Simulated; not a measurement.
# The substitutional impurity Mg_Sr in SrBr2 (Pnma) at charge +1

One charge state (+1) of a substitutional impurity in SrBr2 (Pnma), run in a cell of 48 host atoms with 1 Sr taken out and 1 Mg put in.

Calculated with an electronic-structure code; plane-wave PAW DFT, PBEsol; relaxation and single points of a defect supercell at fixed charge in a uniform background.

## 1. Set-up

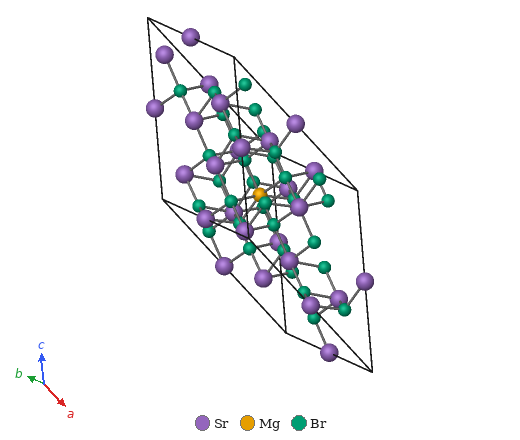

The starting structure, seen slightly off an axis (strontium purple, magnesium orange, bromine teal). Bonds to atoms that aren't drawn are left out. Some periodic images of atoms are drawn too.

The cell holds 48 atoms: 15 Sr, 1 Mg and 32 Br. Its edges and angles: a = 14.399 Å, b = 14.399 Å, c = 14.399 Å, α = 77.5°, β = 142.0°, γ = 115.3°. It derives from SrBr2 (space group Pnma). Nearest the centre at fractional (0.693, 0.652, 0.709): Mg16 at 0.00 Å, Br36 at 3.04 Å, Br34 at 3.04 Å, Br40 at 3.05 Å, Br20 at 3.12 Å, Br21 at 3.12 Å, Br23 at 3.12 Å, Br44 at 3.13 Å. The cell carries charge +1.

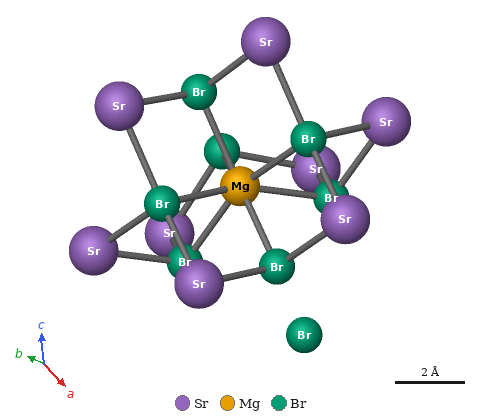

The atoms within 5 Å of the centre. Bonds to atoms that aren't drawn are left out.

Known beforehand: the electronic dielectric constant, (3.26, 3.26, 3.29), and the static one, (6.43, 6.55, 6.35), computed on the host (DFPT, PBEsol).

The cell's shortest repeat is 9.4 Å.

The total moment is held at 1 μB.

## 2. Geometry, PBEsol

Random displacements of about 0.05 Å break the site symmetry at the start, so that the relaxation can reach a distorted minimum if there is one. Forces are taken at the zone centre alone. The cell holds 1 electron fewer than the neutral one, with a uniform background that keeps it neutral on the whole. The electron count is odd, so at least one spin is unpaired; this run locks the moment at 1 μB.

Contents of qp1_M1.relax/input.yaml:

```yaml
crystal:
  lattice:
    - [-11.22793381, 4.68531592, 7.70129126]
    - [11.22793381, -4.68531592, 7.70129126]
    - [11.22793381, 4.68531592, -7.70129126]
  atoms:
    - { symbol: Sr, position: [0.19314352, 0.48405612, 0.5409126] }
    - { symbol: Sr, position: [0.19314352, 0.98405612, 0.0409126] }
    - { symbol: Sr, position: [0.69314352, 0.48405612, 0.0409126] }
    - { symbol: Sr, position: [0.69314352, 0.98405612, 0.5409126] }
    - { symbol: Sr, position: [0.30685648, 0.01594388, 0.4590874] }
    - { symbol: Sr, position: [0.30685648, 0.51594388, 0.9590874] }
    - { symbol: Sr, position: [0.80685648, 0.01594388, 0.9590874] }
    - { symbol: Sr, position: [0.80685648, 0.51594388, 0.4590874] }
    - { symbol: Sr, position: [0.30685648, 0.34776908, 0.2909126] }
    - { symbol: Sr, position: [0.30685648, 0.84776908, 0.7909126] }
    - { symbol: Sr, position: [0.80685648, 0.34776908, 0.7909126] }
    - { symbol: Sr, position: [0.80685648, 0.84776908, 0.2909126] }
    - { symbol: Sr, position: [0.19314352, 0.15223092, 0.7090874] }
    - { symbol: Sr, position: [0.19314352, 0.65223092, 0.2090874] }
    - { symbol: Sr, position: [0.69314352, 0.15223092, 0.2090874] }
    - { symbol: Sr, position: [0.69314352, 0.65223092, 0.7090874] }
    - { symbol: Br, position: [0.18381486, 0.00404352, 0.57022867] }
    - { symbol: Br, position: [0.18381486, 0.50404352, 0.07022867] }
    - { symbol: Br, position: [0.68381486, 0.00404352, 0.07022867] }
    - { symbol: Br, position: [0.68381486, 0.50404352, 0.57022867] }
    - { symbol: Br, position: [0.31618514, 0.49595648, 0.42977133] }
    - { symbol: Br, position: [0.31618514, 0.99595648, 0.92977133] }
    - { symbol: Br, position: [0.81618514, 0.49595648, 0.92977133] }
    - { symbol: Br, position: [0.81618514, 0.99595648, 0.42977133] }
    - { symbol: Br, position: [0.43496166, 0.37241773, 0.18745608] }
    - { symbol: Br, position: [0.43496166, 0.87241773, 0.68745608] }
    - { symbol: Br, position: [0.93496166, 0.37241773, 0.68745608] }
    - { symbol: Br, position: [0.93496166, 0.87241773, 0.18745608] }
    - { symbol: Br, position: [0.18381486, 0.11358619, 0.17977133] }
    - { symbol: Br, position: [0.18381486, 0.61358619, 0.67977133] }
    - { symbol: Br, position: [0.68381486, 0.11358619, 0.67977133] }
    - { symbol: Br, position: [0.68381486, 0.61358619, 0.17977133] }
    - { symbol: Br, position: [0.06503834, 0.25249442, 0.43745608] }
    - { symbol: Br, position: [0.06503834, 0.75249442, 0.93745608] }
    - { symbol: Br, position: [0.56503834, 0.25249442, 0.93745608] }
    - { symbol: Br, position: [0.56503834, 0.75249442, 0.43745608] }
    - { symbol: Br, position: [0.06503834, 0.12758227, 0.81254392] }
    - { symbol: Br, position: [0.06503834, 0.62758227, 0.31254392] }
    - { symbol: Br, position: [0.56503834, 0.12758227, 0.31254392] }
    - { symbol: Br, position: [0.56503834, 0.62758227, 0.81254392] }
    - { symbol: Br, position: [0.31618514, 0.38641381, 0.82022867] }
    - { symbol: Br, position: [0.31618514, 0.88641381, 0.32022867] }
    - { symbol: Br, position: [0.81618514, 0.38641381, 0.32022867] }
    - { symbol: Br, position: [0.81618514, 0.88641381, 0.82022867] }
    - { symbol: Br, position: [0.43496166, 0.24750558, 0.56254392] }
    - { symbol: Br, position: [0.43496166, 0.74750558, 0.06254392] }
    - { symbol: Br, position: [0.93496166, 0.24750558, 0.06254392] }
    - { symbol: Br, position: [0.93496166, 0.74750558, 0.56254392] }
  supercell: [1, 1, 1]
  defects: [{ substitution: { at: 15, symbol: Mg } }]
total_charge: 1
basis:
  ecutwfc: 420
  xc_grid: 2
hamiltonian:
  xc: pbesol
kpoints:
  mp_grid: { grid: [1, 1, 1] }
magnetization:
  spin_polarized: true
  initial_magnetization: 1
  spin_locking: { lock_magnetization: hard }
scf:
  occupations: { method: fixed }
  max_iter: 80
output:
  forces: true
  charged_corrections: { epsilon: [3.26, 3.26, 3.29], static_epsilon: [6.43, 6.55, 6.35] }
relax:
  f_tol: 0.02
  max_steps: 80
  random_displacement: { amplitude: 0.05, seed: 94 }
checkpoint:
  write: "../qp1_M1.relax.run"
  compress: false
  write_wavefunctions: true
  write_every: 100000
```

Command:

```console
> dft run input.yaml --threads 4 --pin off --max-ram 6594MiB --backend cpu --events-out ev --progress --plain --runs-dir out
```

Numbers of over 12 decimals in the logs are rounded to 6 here.

The log of the run:

```text
[... repeated set-up lines and file paths are left out, and long positions are rounded to six places ...]
Engine: dft, aarch64-unknown-linux-gnu
Pseudopotentials: kind: paw
Pseudopotential: Sr, paw, valence charge 10, recommended cutoff 420 eV (normal), Sr.paw
Pseudopotential: Mg, paw, valence charge 10, recommended cutoff 420 eV (normal), Mg.paw
Pseudopotential: Br, paw, valence charge 7, recommended cutoff 420 eV (normal), Br.paw
Functional definition: PBEsol
  exchange = pbesol_x
  correlation = pbesol_c
Crystal: 48 atoms, lattice volume = 1620.549 Å³
Basis set: ecut = 420 eV, 31671 PW (Γ), exchange–correlation on 200×200×200 points (8 copies of the dense FFT grid, shifted against one another)
Bands: 240, of which v1, the nominal top of the filled ones, is band 192 counted from 1 (191 counted from 0)
Symmetry: 1 space group operations
k-points: 1
Non-local potential: Sr, projectors of the file, l = 0: 3, l = 1: 2, l = 2: 2
Non-local potential: Mg, projectors of the file, l = 0: 3, l = 1: 2, l = 2: 1
Non-local potential: Br, projectors of the file, l = 0: 2, l = 1: 2, l = 2: 2
PAW form: soft (Blöchl's): semilocal exchange-correlation on the pseudo side does not see the compensation charge
PAW frozen core: Sr, regenerated for the run's functional, and the local potential with it (the file was generated under x = pbe(κ = 0.804, μ = 0.219515), c = pbe(β = 0.066725))
PAW frozen core: Mg, regenerated for the run's functional, and the local potential with it (the file was generated under x = pbe(κ = 0.804, μ = 0.219515), c = pbe(β = 0.066725))
PAW frozen core: Br, regenerated for the run's functional, and the local potential with it (the file was generated under x = pbe(κ = 0.804, μ = 0.219515), c = pbe(β = 0.066725))
PAW one-centre angular grid: Sr, 110 points (default); XC on 64 Gauss nodes
PAW one-centre angular grid: Mg, 110 points (default); XC on 64 Gauss nodes
PAW one-centre angular grid: Br, 110 points (default); XC on 64 Gauss nodes
Initial density: superposition of atomic densities (chi_scale 0.1, normalization cell, long waves kept (reshape's long-wave potential 0.15 eV rms))
Starting moments: Σ|m| = 1 μB on 48 of 48 sites
Initial wavefunctions: pseudopotential atomic-orbital guess
Functional: x = pbesol(κ = 0.804, μ = 0.123457), c = pbesol(β = 0.046)
SCF iter   1: F=—  HF=-141987.640662 eV  |F-HF|=—  |Δ(HF+E_count)|=         —  Δρ=2.04e-2 (↑1.88e-2 ↓2.04e-2)  dr2=6.78e1  dr2_m=1.34e-1  M=1.000 μB ∫|m|=1.039 μB  β_m=0.30  ethr=3.10e-3  ⟨swp⟩=9.0  Hψ=2220  notcnv=0  defer=92
preconditioner: auto → Resta (q_TF=auto, 2.145 Å⁻¹)  ε∞=3.6  [insulator: Δε(μ)=0.066 eV  Ē_g=9.165 eV  n_scr=256 (ndim 8)  ℏωp=14.7 eV  f_vac=0.014  ε∞_Penn≈3.6]
spin=Collinear: Resta preconditioning applied to the charge; magnetization (m = ρ↑ − ρ↓) channel mixes plain (no charge-response kernel on spin).
SCF iter   2: F=—  HF=-141973.676006 eV  |F-HF|=—  |Δ(HF+E_count)|=    1.40e1  Δρ=1.28e-2 (↑1.14e-2 ↓1.28e-2)  dr2=2.66e1  dr2_m=8.28e-2  M=1.000 μB ∫|m|=1.052 μB  β_m=0.50  ethr=3.10e-3  ⟨swp⟩=6.0  Hψ=1092  notcnv=0  defer=93
SCF iter   3: F=—  HF=-141965.673304 eV  |F-HF|=—  |Δ(HF+E_count)|=    8.00e0  Δρ=1.05e-2 (↑3.94e-3 ↓1.05e-2)  dr2=8.67e0  dr2_m=2.90e-1  M=1.000 μB ∫|m|=1.151 μB  β_m=0.45  ethr=3.10e-3  ⟨swp⟩=6.0  Hψ=1111  notcnv=0  defer=91
SCF iter   4: F=—  HF=-141964.451677 eV  |F-HF|=—  |Δ(HF+E_count)|=    1.22e0  Δρ=4.75e-3 (↑2.67e-3 ↓4.75e-3)  dr2=1.58e0  dr2_m=5.31e-2  M=1.000 μB ∫|m|=1.132 μB  β_m=0.67  ethr=2.26e-3  ⟨swp⟩=3.0  Hψ=527  notcnv=0  defer=93
SCF iter   5: F=—  HF=-141964.208572 eV  |F-HF|=—  |Δ(HF+E_count)|=   2.43e-1  Δρ=2.11e-3 (↑1.43e-3 ↓2.11e-3)  dr2=3.55e-1  dr2_m=1.03e-2  M=1.000 μB ∫|m|=1.096 μB  β_m=0.81  ethr=4.13e-4  ⟨swp⟩=4.0  Hψ=699  notcnv=0  defer=93
SCF iter   6: F=—  HF=-141964.222151 eV  |F-HF|=—  |Δ(HF+E_count)|=   1.36e-2  Δρ=1.16e-3 (↑4.03e-4 ↓1.16e-3)  dr2=6.60e-2  dr2_m=3.86e-3  M=1.000 μB ∫|m|=1.104 μB  β_m=0.85  ethr=9.26e-5  ⟨swp⟩=4.0  Hψ=637  notcnv=0  defer=93
SCF iter   7: F=—  HF=-141964.231563 eV  |F-HF|=—  |Δ(HF+E_count)|=   9.41e-3  Δρ=4.80e-4 (↑1.94e-4 ↓4.80e-4)  dr2=1.62e-2  dr2_m=5.89e-4  M=1.000 μB ∫|m|=1.100 μB  β_m=0.80  ethr=1.72e-5  ⟨swp⟩=4.0  Hψ=616  notcnv=0  defer=93
SCF iter   8: F=—  HF=-141964.234653 eV  |F-HF|=—  |Δ(HF+E_count)|=   3.09e-3  Δρ=2.55e-4 (↑9.31e-5 ↓2.55e-4)  dr2=4.01e-3  dr2_m=1.97e-4  M=1.000 μB ∫|m|=1.099 μB  β_m=0.81  ethr=4.24e-6  ⟨swp⟩=3.0  Hψ=774  notcnv=0  defer=93
SCF iter   9: F=—  HF=-141964.236369 eV  |F-HF|=—  |Δ(HF+E_count)|=   1.72e-3  Δρ=1.04e-4 (↑4.08e-5 ↓1.04e-4)  dr2=6.99e-4  dr2_m=3.22e-5  M=1.000 μB ∫|m|=1.098 μB  β_m=0.85  ethr=1.05e-6  ⟨swp⟩=2.0  Hψ=770  notcnv=0  defer=93
SCF iter  10: F=—  HF=-141964.236898 eV  |F-HF|=—  |Δ(HF+E_count)|=   5.29e-4  Δρ=4.08e-5 (↑1.67e-5 ↓4.08e-5)  dr2=1.31e-4  dr2_m=4.58e-6  M=1.000 μB ∫|m|=1.098 μB  β_m=0.80  ethr=1.82e-7  ⟨swp⟩=2.0  Hψ=601  notcnv=0  defer=93
SCF iter  11: F=—  HF=-141964.236963 eV  |F-HF|=—  |Δ(HF+E_count)|=   6.52e-5  Δρ=1.44e-5 (↑7.53e-6 ↓1.44e-5)  dr2=1.39e-5  dr2_m=6.00e-7  M=1.000 μB ∫|m|=1.098 μB  β_m=0.79  ethr=3.43e-8  ⟨swp⟩=2.0  Hψ=597  notcnv=0  defer=93
SCF iter  12: F=-141964.236979 eV  HF=-141964.236977 eV  |F-HF|=1.59e-6  |Δ(HF+E_count)|=   1.38e-5  Δρ=3.76e-6 (↑2.87e-6 ↓3.76e-6)  dr2=1.24e-6  dr2_m=2.32e-8  M=1.000 μB ∫|m|=1.098 μB  ethr=2.61e-9  ⟨swp⟩=4.0  Hψ=1415  notcnv=0
SCF 1 converged in 12 iterations: F = -141964.236979 eV  dr2 = 1.24e-6
  greatest PAW one-centre occupation: 1.000 electrons in one spin orbital (limit 2), on the Mg atom at site 15 (counted from 0), in its partial waves of l = 0
relax step   1: F+E_penalty+E_count = -141964.23697864 eV  Δ(F+E_penalty+E_count) = +0.000e0 eV  max|allowed force component| = 6.990e-1 eV/Å  Δτ_max = 0.0000 Å  (12 SCF iters, dr2 threshold 1.00e-5 eV, accepted)
[... the SCF cycles and remarks between the steps are left out from here to the last step ...]
relax step   2: F+E_penalty+E_count = -141964.85721829 eV  Δ(F+E_penalty+E_count) = -6.202e-1 eV  max|allowed force component| = 3.388e-1 eV/Å  Δτ_max = 0.1947 Å  (7 SCF iters, dr2 threshold 3.05e-5 eV, accepted)
relax step   3: F+E_penalty+E_count = -141965.03204700 eV  Δ(F+E_penalty+E_count) = -1.748e-1 eV  max|allowed force component| = 1.684e-1 eV/Å  Δτ_max = 0.2000 Å  (8 SCF iters, dr2 threshold 7.17e-6 eV, accepted)
relax step   4: F+E_penalty+E_count = -141965.07557759 eV  Δ(F+E_penalty+E_count) = -4.353e-2 eV  max|allowed force component| = 2.510e-1 eV/Å  Δτ_max = 0.1932 Å  (8 SCF iters, dr2 threshold 6.66e-6 eV, accepted)
relax step   5: F+E_penalty+E_count = -141965.12574197 eV  Δ(F+E_penalty+E_count) = -5.016e-2 eV  max|allowed force component| = 1.818e-1 eV/Å  Δτ_max = 0.0989 Å  (7 SCF iters, dr2 threshold 1.56e-5 eV, accepted)
relax step   6: F+E_penalty+E_count = -141965.14704690 eV  Δ(F+E_penalty+E_count) = -2.130e-2 eV  max|allowed force component| = 9.378e-2 eV/Å  Δτ_max = 0.1941 Å  (8 SCF iters, dr2 threshold 1.73e-5 eV, accepted)
relax step   7: F+E_penalty+E_count = -141965.15157984 eV  Δ(F+E_penalty+E_count) = -4.533e-3 eV  max|allowed force component| = 3.108e-2 eV/Å  Δτ_max = 0.0342 Å  (7 SCF iters, dr2 threshold 2.34e-6 eV, accepted)
SCF iter   1: F=—  HF=-141965.154167 eV  |F-HF|=—  |Δ(HF+E_count)|=         —  Δρ=4.38e-4 (↑2.30e-4 ↓4.38e-4)  dr2=1.16e-2  dr2_m=5.03e-4  M=1.000 μB ∫|m|=1.093 μB  β_m=0.30  ethr=1.12e-5  ⟨swp⟩=6.5  Hψ=1047  notcnv=0  defer=93
SCF iter   2: F=—  HF=-141965.152940 eV  |F-HF|=—  |Δ(HF+E_count)|=   1.23e-3  Δρ=2.00e-4 (↑1.58e-4 ↓2.00e-4)  dr2=2.08e-3  dr2_m=4.49e-5  M=1.000 μB ∫|m|=1.093 μB  β_m=0.32  ethr=3.03e-6  ⟨swp⟩=2.0  Hψ=545  notcnv=0  defer=93
SCF iter   3: F=—  HF=-141965.152677 eV  |F-HF|=—  |Δ(HF+E_count)|=   2.63e-4  Δρ=1.26e-4 (↑1.05e-4 ↓1.26e-4)  dr2=7.07e-4  dr2_m=1.85e-5  M=1.000 μB ∫|m|=1.093 μB  β_m=0.46  ethr=5.43e-7  ⟨swp⟩=2.5  Hψ=608  notcnv=0  defer=93
SCF iter   4: F=—  HF=-141965.152559 eV  |F-HF|=—  |Δ(HF+E_count)|=   1.18e-4  Δρ=2.78e-5 (↑2.47e-5 ↓2.78e-5)  dr2=3.05e-5  dr2_m=8.27e-7  M=1.000 μB ∫|m|=1.093 μB  β_m=0.56  ethr=1.85e-7  ⟨swp⟩=2.0  Hψ=777  notcnv=0  defer=93
SCF iter   5: F=—  HF=-141965.152542 eV  |F-HF|=—  |Δ(HF+E_count)|=   1.65e-5  Δρ=8.28e-6 (↑6.66e-6 ↓8.28e-6)  dr2=3.92e-6  dr2_m=1.20e-7  M=1.000 μB ∫|m|=1.093 μB  β_m=0.60  ethr=7.96e-9  ⟨swp⟩=2.0  Hψ=773  notcnv=0  defer=89
SCF iter   6: F=—  HF=-141965.152544 eV  |F-HF|=—  |Δ(HF+E_count)|=   1.20e-6  Δρ=2.53e-6 (↑2.39e-6 ↓2.53e-6)  dr2=4.86e-7  dr2_m=3.85e-9  M=1.000 μB ∫|m|=1.093 μB  β_m=0.70  ethr=1.02e-9  ⟨swp⟩=2.0  Hψ=774  notcnv=0  defer=89
iter 7 did not close the SCF: its close was put off for a magnetic moment that had not settled (scf_convergence_deferred on its scf_iter line)
SCF iter   7: F=-141965.152544 eV  HF=-141965.152544 eV  |F-HF|=2.13e-8  |Δ(HF+E_count)|=   2.74e-7  Δρ=1.08e-6 (↑7.06e-7 ↓1.08e-6)  dr2=9.87e-8  dr2_m=2.32e-9  M=1.000 μB ∫|m|=1.093 μB  β_m=0.74  ethr=2.61e-11  ⟨swp⟩=4.5  Hψ=1510  notcnv=0
SCF iter   8: F=-141965.152544 eV  HF=-141965.152544 eV  |F-HF|=6.90e-9  |Δ(HF+E_count)|=   5.69e-8  Δρ=4.13e-7 (↑2.56e-7 ↓4.13e-7)  dr2=1.38e-8  dr2_m=3.00e-10  M=1.000 μB ∫|m|=1.093 μB  ethr=2.58e-11  ⟨swp⟩=1.0  Hψ=1260  notcnv=0
SCF 8 converged in 8 iterations: F = -141965.152544 eV  dr2 = 1.38e-8
relax step   8: F+E_penalty+E_count = -141965.15254401 eV  Δ(F+E_penalty+E_count) = -9.642e-4 eV  max|allowed force component| = 1.425e-2 eV/Å  Δτ_max = 0.0213 Å  (8 SCF iters, accepted)
NSCF: frozen V_eff on 1 k-points
the band table was solved once a step of the walk had ended and its energy, with any forces and stress, was formed, with the checks that follow a solve (2621 applications of the Hamiltonian). They found nothing against the state; [...]
SCF converged after 8 iterations
Stability checked in part: among states of this total moment the steps that led to this state did not find it unstable. No probe was made; neither looks for a lower state of another moment (fixed_total_moment; see scf.lower_state_search)
Magnetization: 1.0000 μB (192.0000 up, 191.0000 down)
Absolute magnetization: 1.0775 μB (∫|ρ↑−ρ↓|, with the PAW one-centre terms)
Spin contamination: 0.0004 ħ² per cell (⟨S²⟩ above its minimum at these occupations)
Per-site moments (μB) at R_I (Å): [(5.967944166711056e-5, 1.251787), (-0.000404593, 1.260875), (5.953679740679441e-5, 1.251904), [... 45 left out ...]
Free energy (F): -141965.152544 eV
Harris-Foulkes:  -141965.152544 eV  (|F-HF|=6.90e-9)
Internal energy: -141965.152544 eV  (E = F + TS)
E sigma→0 (E₀):  -141965.152544 eV
Fermi energy:    2.661078 (↑ 2.661078, ↓ 2.619160) eV
--- Per-component energies (eV) ---
  E_band       = -2789.931342
  E_kinetic    = 8023.217463
  E_local      = -20820.369891  (includes V_loc(G=0)·N_el)
  E_nonlocal   = 5402.066345
  E_hartree    = 5711.513314
  E_xc         = -10980.553938
  E_vxc        = -5792.355922  (∫ρ·V_xc dr)
  E_paw        = -110439.285378  (= ΣΔE_a)
  E_vpaw       = -1025.515887  (= ΣTr[D̂ρ^β])
  E_aug_tail   = -0.000026  (compensation charges beyond the density's cutoff)
  E_ewald      = -18866.767157
  E_core_change = 5.026724  (= ΣΔE_core)
  E_smearing   = -0.000000  (= −TS)
  E_closure    = 0.000000  (closes the sum)
  E_deformation_potential = 10.580792  (in the stress; not in F)
  Σ components = -141965.152544   (vs F -141965.152544, Δ=0.00e0)
--- Forces (eV/Å), atoms counted from 1 ---
  atom   1  Sr     0.01053710    -0.00285483    -0.00473921
  atom   2  Sr     0.00136121     0.00543005     0.00437482
  [... 1 atom left out ...]
  atom   4  Sr    -0.00115705    -0.00503650     0.00391815
  [... 9 atoms left out ...]
  atom  14  Sr     0.01425143     0.00021697     0.00052240
  [... 1 atom left out ...]
  atom  16  Mg    -0.00154146    -0.00227688     0.00548583
  [... 3 atoms left out ...]
  atom  20  Br    -0.00042936    -0.00055367     0.00022152
  atom  21  Br    -0.00672177    -0.00064795     0.00506405
  [... 1 atom left out ...]
  atom  23  Br    -0.00567100     0.00099723     0.00501147
  [... 10 atoms left out ...]
  atom  34  Br    -0.00421724    -0.00170580    -0.00979409
  [... 1 atom left out ...]
  atom  36  Br    -0.00285117     0.00321940    -0.01109159
  [... 3 atoms left out ...]
  atom  40  Br    -0.00495158     0.00063138    -0.01158959
  [... 3 atoms left out ...]
  atom  44  Br    -0.00162854    -0.00072689     0.00155747
  [... 4 atoms left out ...]
  max |Σ_I F_I| component: 9.57e-6 eV/Å
--- Charged-cell corrections in eV (Makov–Payne, q = +1.000 e, ε = [6.430, 6.550, 6.350]) ---
  F (periodic)     = -141965.152544  (uncorrected; the corrections below are reported, never added to it)
  E_corr1          = +0.260469  (monopole, q²α_M/2ε̄L, of the cell on which ε is isotropic)
  F Makov-Payne    = -141964.892075  (F + E_corr1; no measured alignment; for a localised charge, not one spread in a band: unchecked)
  no potential alignment in this run, which stands beside a crystal: run the host's input off dft write-host-input, and read the two finished runs by dft place-levels (neither reads a slab, a wire or a sheet, whose cell leaves a vacuum)
--- Band table (eV) ---
  k-point 0 ↑: bands = ["-71.6161", "-38.5708", "-38.5491", "-38.5464", [... 232 left out ...] "9.2996", "9.3599", "9.4099", "9.4180"]
  k-point 0 ↓: bands = ["-71.6163", "-38.5709", "-38.5492", "-38.5466", [... 232 left out ...] "9.3058", "9.3633", "9.4148", "9.4210"]
--- Relaxed structure (8 steps of the walk, 8 accepted, 0 SCFs on fresh bases) ---
  F+E_penalty+E_count = -141965.15254401 eV   max|allowed force component| = 1.425e-2 eV/Å
  atoms:
    - { symbol: Sr, position: [0.202351, 0.489302, 0.541856] }
    - { symbol: Sr, position: [0.192111, 0.986021, 0.038504] }
    [... 1 atom left out ...]
    - { symbol: Sr, position: [0.697811, 0.986050, 0.544225] }
    [... 9 atoms left out ...]
    - { symbol: Sr, position: [0.193449, 0.648956, 0.205909] }
    [... 1 atom left out ...]
    - { symbol: Mg, position: [0.675383, 0.619752, 0.694844] }
    [... 3 atoms left out ...]
    - { symbol: Br, position: [0.683392, 0.505694, 0.572727] }
    - { symbol: Br, position: [0.329109, 0.492281, 0.438999] }
    [... 1 atom left out ...]
    - { symbol: Br, position: [0.803626, 0.492252, 0.913532] }
    [... 10 atoms left out ...]
    - { symbol: Br, position: [0.005412, 0.744652, 0.908171] }
    [... 1 atom left out ...]
    - { symbol: Br, position: [0.586860, 0.744673, 0.489515] }
    [... 3 atoms left out ...]
    - { symbol: Br, position: [0.591578, 0.640768, 0.799485] }
    [... 3 atoms left out ...]
    - { symbol: Br, position: [0.825891, 0.905143, 0.829596] }
    [... 4 atoms left out ...]
```

Wall time 2 min (4 threads of Arm Neoverse V2, shared host); peak memory 2.7 GiB.

[end of part 1 of 3]

[Logs are printed without paths, hosts, clocks, repeated set-up lines and the standing remarks that a program may print on its own settings, such as how far it seeks lower states.]

[Hosts, paths, dates, database ids (printed as entryN), source tags and the programs' standing remarks are cut or masked in the printed files.]

[A defect's name tells the site on which it was built; relaxed atoms can leave that site.]

[For some hosts the program warned that the k-mesh of the response run may be too coarse for force constants and the static dielectric constant; such warnings are not shown here.]
